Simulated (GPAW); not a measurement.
# Band structure of ZrSi₂

ZrSi₂ (space group Cmcm, No. 63), with a = 3.706 Å, b = 14.735 Å and c = 3.672 Å. The plot shows bands calculated in GPAW with the PBE functional (a plane-wave cutoff of 420 eV and 10 × 10 × 10 k-points). Dots are the computed points. Zero is the Fermi level.

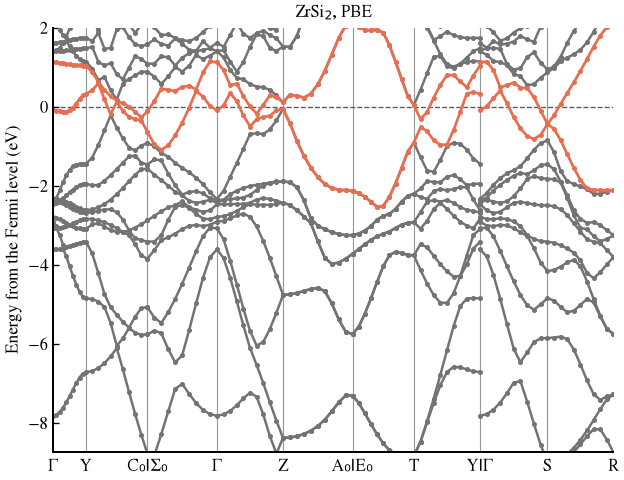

There is no gap: two bands pass through the Fermi level on the path. The lowest of them runs from −2.54 eV between E₀ and T (about 40 % of the way from E₀) to 0.59 eV between Y and C₀ (about 20 % of the way from Y). Another, higher up, runs from −0.44 eV at S to 2.17 eV at R.

Run time: 5.9 min on 4 MPI ranks of Arm Neoverse V2, shared host (GPAW, SCF and bands, PBE, ZrSi2, 6 atoms, k-mesh 10×10×10, cutoff 420 eV, dense mesh 14×14×14).
